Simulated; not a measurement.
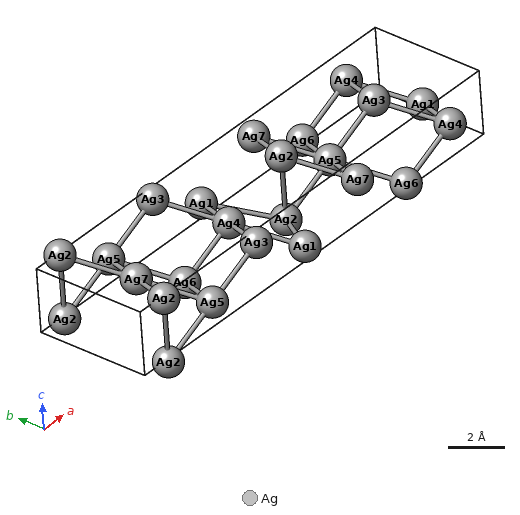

Figure 1. The structure (ball-and-stick view of the cell 2 times as large as that of the calculation, set on its symmetry axes, seen at an oblique angle; atoms are numbered from 1 in the order of the input). An atom can appear more than once, as a periodic image.

# Single-point calculation, with input and output: Ag

System: Ag (C2/m, 7 atoms in the cell).
Method: DFT, PBEsol, plane waves, PAW, no spin polarisation.

The structure derives from a Materials Project entry. Figures and captions count atoms from 1; the log counts them from 0 in places.

## Input
```yaml
crystal:
  lattice:
    - [-1.655654, 1.655654, -1.655654]
    - [-3.311308, -3.311308, 0.0]
    - [-1.8597781452, 5.1710861452, 8.6865182905]
  atoms:
    - { symbol: Ag, position: [0.7130911576, 0.5696367363, 0.0678234727] }
    - { symbol: Ag, position: [-0.0155335392, -0.0233003088, 0.8819493825] }
    - { symbol: Ag, position: [0.1368829253, 0.705324388, 0.3391987759] }
    - { symbol: Ag, position: [0.4249870414, 0.1374805622, 0.2035111243] }
    - { symbol: Ag, position: [0.5606746931, 0.8410120396, 0.6105740792] }
    - { symbol: Ag, position: [0.8487788092, 0.2731682138, 0.4748864276] }
    - { symbol: Ag, position: [0.272570577, 0.4088558654, 0.7462617309] }
kpoints:
  mp_grid: { grid: [16, 10, 5] }
hamiltonian:
  xc: pbesol
scf:
  occupations: { method: gaussian, width: 0.15 }
  mixing: { algorithm: msr1, beta: 0.05, ndim: 16 }
output:
  forces: true
  eigenvalues: true
  stress: true
```

Run on 2 threads of Arm Neoverse V2, 24 GiB of memory available, shared host.

Launch command:
```bash
dft run input.yaml --threads 2 --pin off --max-ram 5120MiB --backend cpu --events-out ev --progress --plain --runs-dir out
```

## Output
```
Warning: crystal.symmetry: narrowed to the stabiliser of the k-point mesh — unitary ops 4 → 2; excluded 2 operations that carry a point of the 16×10×5 mesh (shift [0, 0, 0]) off the mesh (the run samples exactly the mesh kpoints.mp_grid names, as under crystal.symmetry.detect: false, and its converged state has the mesh's symmetry, not the crystal's; ε∞, the Born charges and the force constants of a linear response (`dielectric:` by the response, `phonons.method: dfpt`) are averaged over those of the crystal's operations that the state keeps within a tolerance, where `mesh_tensors`, `unaveraged_element` or `gamma_mean_max_change_ev_ang2` stands beside them; a row that `dielectric.field_direction` solves alone is averaged likewise, with nothing beside; a Γ-centred mesh of equal divisions is mapped onto itself by every operation and keeps the whole group, as does a half-shifted one under kpoints.further_shifts: images)
Engine: dft, aarch64-unknown-linux-gnu
Pseudopotentials: kind: paw
Pseudopotential: Ag, paw, valence charge 19, recommended cutoff 420 eV (normal), Ag.paw
Functional definition: PBEsol
  exchange = pbesol_x
  correlation = pbesol_c
Crystal: 7 atoms, lattice volume = 133.791 Å³
Basis set: ecut = 420 eV, 2609 PW (Γ), exchange–correlation on 40×64×144 points (8 copies of the dense FFT grid, shifted against one another)
Bands: 80, of which v1, the nominal top of the filled ones, is band 67 counted from 1 (66 counted from 0)
Symmetry: 2 space group operations
k-points: 402 of 800
Non-local potential: Ag, projectors of the file, l = 0: 3, l = 1: 2, l = 2: 2, l = 3: 1
PAW form: soft (Blöchl's): semilocal exchange-correlation on the pseudo side does not see the compensation charge
PAW frozen core: Ag, regenerated for the run's functional, and the local potential with it (the file was generated under x = pbe(κ = 0.804, μ = 0.2195149727645171), c = pbe(β = 0.06672455060314922))
PAW one-centre angular grid: Ag, 590 points (default); XC on 64 Gauss nodes
Initial density: superposition of atomic densities (neutral atoms: chi_scale 0, normalization atom), corrected by the library's trained network
Initial wavefunctions: pseudopotential atomic-orbital guess
Functional: x = pbesol(κ = 0.804, μ = 0.12345679012345678), c = pbesol(β = 0.046)
SCF iter   1: F=—  HF=-52654.739950 eV  |F-HF|=—  |Δ(HF+E_count)|=         —  Δρ=9.81e-3  dr2=1.22e-1  ethr=1.77e-3  ⟨swp⟩=5.0  Hψ=96160  notcnv=0  defer=706
preconditioner: auto → Kerker (q_TF=auto, 2.726 Å⁻¹)  [metal: Δε(μ)=0.006 eV  Ē_g=9.905 eV  σ=0.150 eV  W_gap=0.02  n_scr=48 (ndim 16)  ℏωp=28.2 eV  f_vac=0.000  D(μ)=2.36/eV (n_scr^D=12)]
SCF iter   2: F=—  HF=-52654.737333 eV  |F-HF|=—  |Δ(HF+E_count)|=   2.62e-3  Δρ=9.06e-3  dr2=1.05e-1  ethr=9.20e-5  ⟨swp⟩=1.0  Hψ=36984  notcnv=0  defer=713
SCF iter   3: F=—  HF=-52654.707336 eV  |F-HF|=—  |Δ(HF+E_count)|=   3.00e-2  Δρ=1.55e-3  dr2=1.52e-3  ethr=7.89e-5  ⟨swp⟩=2.1  Hψ=44392  notcnv=0  defer=713
SCF iter   4: F=—  HF=-52654.707114 eV  |F-HF|=—  |Δ(HF+E_count)|=   2.22e-4  Δρ=6.06e-4  dr2=4.58e-4  ethr=1.14e-6  ⟨swp⟩=2.5  Hψ=58740  notcnv=0  defer=713
SCF iter   5: F=—  HF=-52654.707087 eV  |F-HF|=—  |Δ(HF+E_count)|=   2.68e-5  Δρ=2.40e-4  dr2=8.83e-5  ethr=3.44e-7  ⟨swp⟩=1.9  Hψ=36983  notcnv=0  defer=713
SCF iter   6: F=—  HF=-52654.707049 eV  |F-HF|=—  |Δ(HF+E_count)|=   3.82e-5  Δρ=5.53e-5  dr2=9.69e-6  ethr=6.64e-8  ⟨swp⟩=2.1  Hψ=56077  notcnv=0  defer=713
SCF iter   7: F=—  HF=-52654.707048 eV  |F-HF|=—  |Δ(HF+E_count)|=   1.40e-6  Δρ=2.16e-5  dr2=2.84e-6  ethr=7.29e-9  ⟨swp⟩=2.8  Hψ=55011  notcnv=0  defer=713
SCF iter   8: F=—  HF=-52654.707047 eV  |F-HF|=—  |Δ(HF+E_count)|=   3.67e-7  Δρ=7.10e-6  dr2=2.42e-7  ethr=2.14e-9  ⟨swp⟩=1.2  Hψ=30769  notcnv=0  defer=713
SCF iter   9: F=-52654.707047 eV  HF=-52654.707047 eV  |F-HF|=2.03e-9  |Δ(HF+E_count)|=   3.00e-9  Δρ=1.77e-6  dr2=4.73e-9  ethr=7.52e-11  ⟨swp⟩=8.4  Hψ=125879  notcnv=0
SCF 1 converged in 9 iterations: F = -52654.707047 eV  dr2 = 4.73e-9
  greatest PAW one-centre occupation: 1.001 electrons in one spin orbital (limit 2), on the Ag atom at site 4 (counted from 0), in its partial waves of l = 0
SCF converged after 9 iterations
Free energy (F): -52654.707047 eV
Harris-Foulkes:  -52654.707047 eV  (|F-HF|=2.03e-9)
Internal energy: -52654.680932 eV  (E = F + TS)
E sigma→0 (E₀):  -52654.693989 eV
Entropy (-TS):   -0.026116 eV (-3.731 meV/atom)
Fermi energy:    14.761590 eV
--- Per-component energies (eV) ---
  E_band       = -1943.086574
  E_kinetic    = 3682.840125
  E_local      = -16983.616651  (includes V_loc(G=0)·N_el)
  E_nonlocal   = 581.036920
  E_hartree    = 7645.629373
  E_xc         = -1279.360870
  E_vxc        = -1631.895675  (∫ρ·V_xc dr)
  E_paw        = -26844.409711  (= ΣΔE_a)
  E_vpaw       = -2882.706607  (= ΣTr[D̂ρ^β])
  E_aug_tail   = 0.002056  (compensation charges beyond the density's cutoff)
  E_ewald      = -19459.061348
  E_core_change = 2.259173  (= ΣΔE_core)
  E_smearing   = -0.026116  (= −TS)
  E_closure    = -0.000000  (closes the sum)
  Σ components = -52654.707047   (vs F -52654.707047, Δ=0.00e0)
--- Forces (eV/Å), atoms counted from 1 ---
  atom   1  Ag     0.10233466    -0.10142859    -0.30333585
  atom   2  Ag    -0.10233466     0.10142859     0.30333585
  atom   3  Ag     0.02228975    -0.02386725    -0.04396012
  atom   4  Ag     0.13878085    -0.13818040    -0.12418740
  atom   5  Ag    -0.02228975     0.02386725     0.04396012
  atom   6  Ag     0.00000000     0.00000000     0.00000000
  atom   7  Ag    -0.13878085     0.13818040     0.12418740
  max |Σ_I F_I| component: 2.78e-17 eV/Å
--- Stress (GPa, compression-positive) ---
       -8.971095       0.152759       0.481922
        0.152759      -9.034599      -0.487727
        0.481922      -0.487727      -8.808671
  P = ⅓ Tr σ = -8.9381 GPa (-89.381 kbar)
--- Band table (eV; the first three rows and the last of 402) ---
  k-point 0: bands = ["-76.9350", "-76.9270", "-76.9248", "-76.8429", "-76.8429", "-76.7396", "-76.7378", "-40.4863", "-40.4549", "-40.4434", "-40.4427", "-40.4119", "-40.3964", "-40.3843", "-40.3842", "-40.3759", "-40.3492", "-40.3454", "-40.3333", "-40.3245", "-40.3024", "-40.2997", "-40.2380", "-40.2361", "-40.2234", "-40.2210", "-40.2060", "-40.2047", "7.6089", "8.9048", "8.9968", "9.1810", "9.2715", "9.3959", "9.4194", "9.5573", "9.7289", "9.9024", "9.9160", "10.0203", "10.0341", "10.0718", "10.1353", "10.1729", "10.1775", "10.3248", "10.4518", "10.4880", "11.0988", "11.1426", "11.2118", "11.2124", "11.2183", "11.2819", "11.3311", "11.3623", "11.3690", "11.4138", "11.4724", "11.4972", "11.5066", "11.5848", "11.6021", "11.6575", "11.8438", "11.9041", "15.8532", "15.9973", "16.2312", "16.3473", "18.6840", "18.7461", "20.5203", "20.7238", "20.7304", "21.1991", "23.5424", "24.5184", "26.6950", "26.8755"]
  k-point 1: bands = ["-76.9350", "-76.9270", "-76.9248", "-76.8429", "-76.8429", "-76.7396", "-76.7378", "-40.4863", "-40.4548", "-40.4434", "-40.4427", "-40.4120", "-40.3965", "-40.3843", "-40.3842", "-40.3759", "-40.3489", "-40.3457", "-40.3336", "-40.3241", "-40.3023", "-40.2998", "-40.2380", "-40.2359", "-40.2237", "-40.2210", "-40.2060", "-40.2047", "7.6644", "8.6588", "8.9665", "9.2828", "9.3040", "9.4079", "9.4304", "9.5550", "9.7874", "9.8788", "9.9111", "10.0214", "10.0920", "10.0920", "10.1544", "10.1567", "10.2537", "10.3345", "10.3438", "10.5421", "10.9232", "11.0193", "11.1437", "11.1658", "11.2928", "11.3045", "11.3495", "11.3680", "11.3921", "11.4133", "11.4707", "11.5029", "11.5171", "11.5740", "11.6073", "11.7477", "12.0245", "12.0503", "14.8311", "15.4385", "16.9175", "17.5080", "18.6401", "18.8558", "19.8352", "19.9293", "21.4530", "22.1415", "22.3963", "25.2644", "25.8326", "25.8677"]
  k-point 2: bands = ["-76.9350", "-76.9270", "-76.9248", "-76.8429", "-76.8429", "-76.7396", "-76.7378", "-40.4863", "-40.4547", "-40.4433", "-40.4426", "-40.4122", "-40.3966", "-40.3843", "-40.3842", "-40.3759", "-40.3480", "-40.3466", "-40.3342", "-40.3236", "-40.3021", "-40.3000", "-40.2380", "-40.2354", "-40.2241", "-40.2210", "-40.2059", "-40.2047", "7.7947", "8.3578", "8.9242", "9.3149", "9.3414", "9.4323", "9.4429", "9.5562", "9.8525", "9.9032", "9.9247", "10.0528", "10.0817", "10.1119", "10.1462", "10.1544", "10.3186", "10.3819", "10.4201", "10.5115", "10.6621", "10.8542", "11.1543", "11.1687", "11.2914", "11.3010", "11.3365", "11.3680", "11.4136", "11.4647", "11.4709", "11.5362", "11.5530", "11.5543", "11.5805", "11.6692", "12.2013", "12.7510", "13.7011", "15.0901", "17.7547", "18.5625", "18.8352", "18.9682", "19.1142", "19.4330", "20.6677", "22.6889", "23.3055", "24.0017", "24.6433", "26.7703"]
  k-point 401: bands = ["-76.9237", "-76.9228", "-76.9208", "-76.8366", "-76.8365", "-76.7325", "-76.7325", "-40.4921", "-40.4912", "-40.4786", "-40.4481", "-40.4419", "-40.4347", "-40.4272", "-40.4063", "-40.3923", "-40.3891", "-40.3884", "-40.3467", "-40.3455", "-40.3246", "-40.3155", "-40.2936", "-40.2935", "-40.2304", "-40.2299", "-40.2167", "-40.2166", "8.9168", "8.9832", "9.3276", "9.4395", "9.4833", "9.5158", "9.5598", "9.6319", "9.7110", "9.8598", "9.8889", "9.9167", "9.9577", "10.0198", "10.3155", "10.3932", "10.4672", "10.5612", "10.8024", "11.0870", "11.1214", "11.1450", "11.1970", "11.2339", "11.2724", "11.2853", "11.3338", "11.4261", "11.8638", "11.9457", "11.9731", "12.0406", "12.0903", "12.1586", "12.2483", "15.0200", "15.3557", "15.8153", "16.2933", "16.6677", "17.2662", "17.7731", "18.5478", "18.8145", "19.1886", "19.3215", "20.0952", "20.2086", "21.0297", "21.8501", "22.6429", "23.0068"]
```

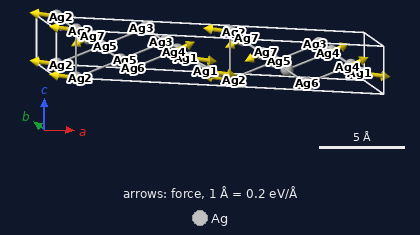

Figure 2. Forces on the atoms as yellow arrows (ball-and-stick view of the cell 2 times as large as that of the calculation, set on its symmetry axes, seen slightly off an axis; atoms are numbered from 1 in the order of the input). The largest act on Ag1, Ag2 (0.34 eV/Å); Ag4, Ag7 (0.23 eV/Å). The geometry is not a stationary point of this energy.

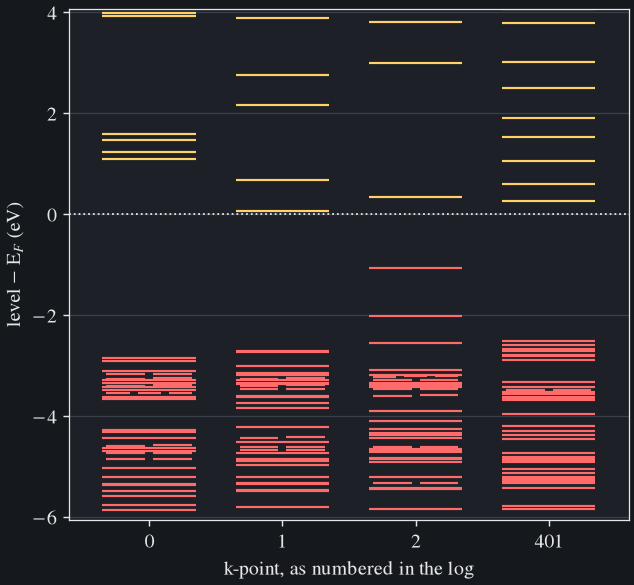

Figure 3. Kohn–Sham levels near the Fermi level (dotted) at the few k-points that the log prints; levels within 0.02 eV of each other stand side by side. The system is metallic on the full mesh.

## Key numbers

| quantity | value |
| --- | --- |
| outcome | converged |
| space group (tolerance 0.01 Å) | C2/m (12) |
| electrons treated | 133 |
| free energy | −52654.7070 eV |
| Fermi energy | 14.762 eV |
| gap on the k-point mesh | none (metallic) |
| pressure | −8.94 GPa |
| largest force (length of the vector) | 0.336 eV/Å |
| wall time | 89 s (CPU time 3 min) |
| peak memory | 2.4 GiB |

Settings chosen away from the usual ones: scf.mixing.algorithm set to msr1; scf.mixing.beta set to 0.05; scf.mixing.ndim set to 16; basis.ecutwfc removed. Warnings of the run: the k-point mesh lowers the symmetry that the run can use. The cell is under a tension of 8.9 GPa at this level, so it is not at its equilibrium volume.
